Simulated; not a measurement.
# Run report: MoS₂, single-point calculation

System: MoS₂ (R3m, 3 atoms in the cell).
Method: DFT PBE+D3(BJ), scalar-relativistic, plane waves, PAW, PAW set soft_1, no spin polarisation.

The structure derives from an entry of the Crystallography Open Database. Figures and captions count atoms from 1; the log counts them from 0 in places.

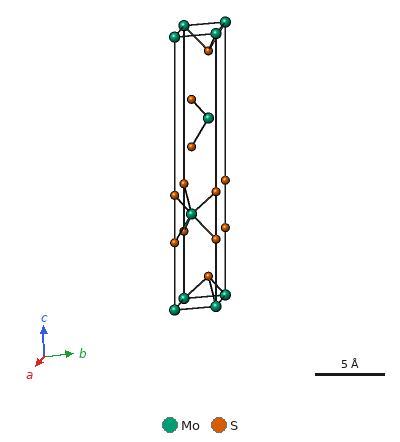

*The input geometry (ball-and-stick view of the cell 3 times as large as that of the calculation, set on its symmetry axes, seen slightly off an axis).*

Near neighbours in the crystal (not all of them lie inside the picture): Mo has 6 S at 2.55 Å; S has 3 Mo at 2.55 Å.

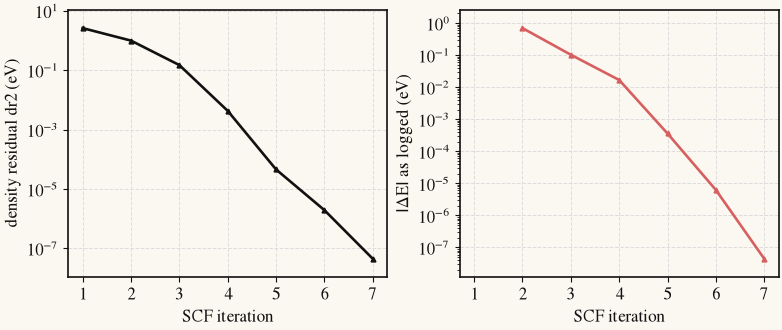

*Convergence of the self-consistent field: density residual dr2 and size of the energy change against the SCF iteration.*

The residual falls at every step.

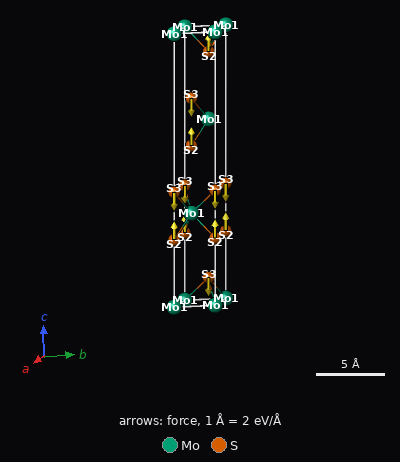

*Forces on the atoms as yellow arrows (ball-and-stick view of the cell 3 times as large as that of the calculation, set on its symmetry axes, seen slightly off an axis; atoms are numbered from 1 in the order of the input); the smallest are left out.*

The largest act on S3 (3.04 eV/Å); S2 (3.03 eV/Å). The geometry is not a stationary point of this energy.

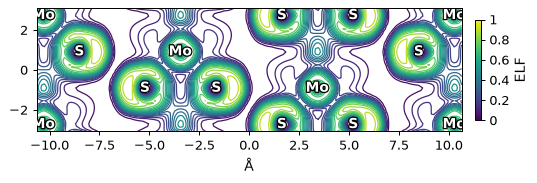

*Electron localisation function on the (110) plane of the conventional cell.*

The section cuts through Mo and S sites. Mo–S (2.55 Å): the ELF is about 0.45 at the midpoint. The ELF has a maximum of about 0.50 in the space between the atoms. The strong features right at Mo lie inside the PAW spheres (semicore, d or f shells) and say nothing about bonding. The fields are those of the smooth PAW valence density.

The input and output of the run follow.

## Input
```yaml
crystal:
  lattice:
    - [1.5765748049, 0.910235888, 6.8616]
    - [-1.5765748049, 0.910235888, 6.8616]
    - [0.0, -1.8204717761, 6.8616]
  atoms:
    - { symbol: Mo, position: [1.72156e-05, 1.72156e-05, 1.72156e-05] }
    - { symbol: S, position: [0.7535368444, 0.7535368444, 0.7535368444] }
    - { symbol: S, position: [0.57974594, 0.57974594, 0.57974594] }
basis:
  ecutwfc: 420
kpoints:
  mp_grid: { grid: [12, 12, 12] }
hamiltonian:
  xc: pbe
  pseudopotentials: { kind: paw, paw: { folder: soft_1 } }
  dispersion: d3bj
scf:
  occupations: { method: gaussian, width: 0.05 }
output:
  forces: true
  stress: true
  eigenvalues: true
  write_density: true
  write_potential: true
  elf: true
  volumetric_format: npy
```

Launch command:
```bash
dft run input.yaml --threads 1 --pin off --max-ram 2048MiB --backend cpu --events-out ev --progress --plain --runs-dir out
```

## What the program printed
```
basis.fft_grid_basis auto: the FFT boxes are laid along the combinations [[1, -1, 0], [0, 1, 0], [0, -1, 1]] of the cell's own vectors, 3.153, 7.099 and 3.153 Å long. The dense box has 24×48×24 points. Along the cell's own vectors, as sized, it would have 48×48×48, 4.00 times as many. Of the 6 symmetry operations that the crystal satisfies within crystal.symmetry.tolerance (time reversal apart; of a slab, those that keep its plane) the dense box along the cell's own vectors carries 6, and the one as laid loses 4 of those. basis.fft_grid_basis: typed keeps the cell's own vectors: state it where this run's energies or levels are differenced outside the engine with another run's, or held beside a run that keeps those vectors. Those combinations have planes normal to reciprocal vector 3, as the cell's own vectors have. Each planar average written beside output.write_density, output.write_potential has a row for each plane of the box: 24. The volumetric files lie along those combinations, not along the cell's own vectors: a cube or XSF file states them, and fields.json those of NumPy files.
Engine: dft, aarch64-unknown-linux-gnu
Pseudopotentials: kind: paw
Pseudopotential: Mo, paw, valence charge 14, recommended cutoff 420 eV (normal), [file]
Pseudopotential: S, paw, valence charge 6, recommended cutoff 420 eV (normal), [file]
Functional definition: PBE
  parameter kappa = 0.804
  parameter beta = 0.06672455060314922
  exchange = pbe_x(kappa = kappa, mu = beta*pi^2/3)
  correlation = pbe_c(beta = beta)
Crystal: 3 atoms, lattice volume = 59.081 Å³
Basis set: ecut = 420 eV, 1139 PW (Γ), FFT grids on a1−a2, a2, −a2+a3, exchange–correlation on 48×96×48 points (8 copies of the dense FFT grid, shifted against one another)
Bands: 17, of which v1, the nominal top of the filled ones, is band 13 counted from 1 (12 counted from 0)
Symmetry: 6 space group operations
Space group: R3m (ITA 160), of the structure as read, at distance tolerance 3.9e-5 Å
k-points: 189 of 1728 (time reversal used)
Non-local potential: Mo, projectors of the file, l = 0: 3, l = 1: 2, l = 2: 2, l = 3: 1
Non-local potential: S, projectors of the file, l = 0: 2, l = 1: 2, l = 2: 1
PAW form: soft (Blöchl's): semilocal exchange-correlation on the pseudo side does not see the compensation charge
PAW one-centre angular grid: Mo, 590 points (default); XC on 64 Gauss nodes
PAW one-centre angular grid: S, 110 points (default); XC on 64 Gauss nodes
Initial density: superposition of atomic densities (chi_scale 0.1, normalization cell, long waves kept (reshape's long-wave potential 0.15 eV rms))
Initial wavefunctions: pseudopotential atomic-orbital guess
Functional: x = pbe(κ = 0.804, μ = 0.2195149727645171), c = pbe(β = 0.06672455060314922)
SCF iter   1: F=—  HF=-6764.086413 eV  |F-HF|=—  |Δ(HF+E_count)|=         —  Δρ=5.53e-2  dr2=2.60e0  ethr=3.10e-3  ⟨swp⟩=6.2  Hψ=18904  notcnv=0
preconditioner: auto → none  [insulator: Δε(μ)=1.023 eV  Ē_g=7.632 eV  σ=0.050 eV  W_gap=1.00  n_scr=10 (ndim 8)  ℏωp=20.5 eV  f_vac=0.007  D(μ)=0.00/eV (n_scr^D=0)  ε∞_Penn≈8.2]
SCF iter   2: F=—  HF=-6763.388262 eV  |F-HF|=—  |Δ(HF+E_count)|=   6.98e-1  Δρ=2.50e-2  dr2=9.86e-1  ethr=3.10e-3  ⟨swp⟩=3.0  Hψ=8434  notcnv=0
SCF iter   3: F=—  HF=-6763.285643 eV  |F-HF|=—  |Δ(HF+E_count)|=   1.03e-1  Δρ=1.40e-2  dr2=1.48e-1  ethr=3.10e-3  ⟨swp⟩=2.6  Hψ=5028  notcnv=0
SCF iter   4: F=—  HF=-6763.268841 eV  |F-HF|=—  |Δ(HF+E_count)|=   1.68e-2  Δρ=1.69e-3  dr2=4.26e-3  ethr=5.70e-4  ⟨swp⟩=2.2  Hψ=4724  notcnv=0
SCF iter   5: F=—  HF=-6763.268480 eV  |F-HF|=—  |Δ(HF+E_count)|=   3.60e-4  Δρ=3.81e-4  dr2=4.53e-5  ethr=1.64e-5  ⟨swp⟩=2.0  Hψ=4901  notcnv=0
SCF iter   6: F=—  HF=-6763.268487 eV  |F-HF|=—  |Δ(HF+E_count)|=   6.23e-6  Δρ=5.52e-5  dr2=1.93e-6  ethr=1.74e-7  ⟨swp⟩=2.5  Hψ=5913  notcnv=0
SCF iter   7: F=-6763.268487 eV  HF=-6763.268487 eV  |F-HF|=1.31e-9  |Δ(HF+E_count)|=   4.45e-8  Δρ=1.14e-5  dr2=4.46e-8  ethr=3.85e-10  ⟨swp⟩=10.6  Hψ=28722  notcnv=0
SCF 1 converged in 7 iterations: F = -6763.268487 eV  dr2 = 4.46e-8
  greatest PAW one-centre occupation: 0.999 electrons in one spin orbital (limit 2), on the Mo atom at site 0 (counted from 0), in its partial waves of l = 0
SCF converged after 7 iterations
Free energy (F): -6763.268487 eV
Harris-Foulkes:  -6763.268487 eV  (|F-HF|=1.31e-9)
Internal energy: -6763.268487 eV  (E = F + TS)
E sigma→0 (E₀):  -6763.268487 eV
Fermi energy:    9.283887 eV
--- Per-component energies (eV) ---
  E_band       = -187.600216
  E_kinetic    = 623.710707
  E_local      = -2108.776879  (includes V_loc(G=0)·N_el)
  E_nonlocal   = 216.568866
  E_hartree    = 819.532729
  E_xc         = -350.547263
  E_vxc        = -380.534746  (∫ρ·V_xc dr)
  E_paw        = -4427.926841  (= ΣΔE_a)
  E_vpaw       = -177.630941  (= ΣTr[D̂ρ^β])
  E_aug_tail   = 0.000050  (compensation charges beyond the density's cutoff)
  E_ewald      = -1534.678029
  E_disp       = -1.151826  (pairwise vdW)
  E_smearing   = -0.000000  (= −TS)
  E_closure    = 0.000000  (closes the sum)
  Σ components = -6763.268487   (vs F -6763.268487, Δ=0.00e0)
--- Forces (eV/Å), atoms counted from 1 ---
  atom   1  Mo    -0.00000000     0.00000000    -0.00455921
  atom   2  S      0.00000000     0.00000000    -3.03304114
  atom   3  S     -0.00000000    -0.00000000     3.03759782
  max |Σ_I F_I| component: 2.53e-6 eV/Å
--- Stress (GPa, compression-positive) ---
       -8.634470       0.000000       0.000000
        0.000000      -8.634470       0.000000
        0.000000       0.000000     -31.457494
  P = ⅓ Tr σ = -16.2421 GPa (-162.421 kbar)
--- Band table (eV; the first three rows and the last of 189) ---
  k-point 0: bands = ["-52.2007", "-26.2964", "-26.0244", "-26.0244", "-4.9272", "-3.9632", "3.1935", "7.2517", "7.2517", "7.3629", "7.6684", "8.2023", "8.2023", "11.3107", "11.3107", "11.4169", "11.4169"]
  k-point 1: bands = ["-52.1981", "-26.2920", "-26.0492", "-26.0302", "-4.8255", "-3.9049", "3.3303", "6.9930", "7.0734", "7.3563", "7.7323", "8.0365", "8.2102", "10.9267", "11.2203", "11.2984", "11.5318"]
  k-point 2: bands = ["-52.1910", "-26.2800", "-26.1164", "-26.0460", "-4.5329", "-3.7372", "3.7015", "6.3390", "6.4935", "7.6354", "7.6539", "7.7925", "7.9385", "10.2690", "11.0209", "11.2992", "11.7665"]
  k-point 188: bands = ["-52.2007", "-26.2964", "-26.0244", "-26.0244", "-4.7331", "-4.2289", "3.9206", "5.7140", "7.2435", "7.2435", "8.2202", "8.2202", "8.4688", "11.2395", "11.2395", "11.4732", "11.4732"]
```

## Summary

- outcome: converged
- space group (tolerance 0.01 Å): R3m (160)
- electrons treated: 26
- free energy: −6763.2685 eV
- Fermi energy: 9.284 eV
- gap on the k-point mesh: 0.86 eV
- pressure: −16.24 GPa
- largest force (length of the vector): 3.038 eV/Å
- hardware: 1 thread of Arm Neoverse V1, 24 GiB of memory available, shared host
- wall time: 28 s
- peak memory: 0.45 GiB
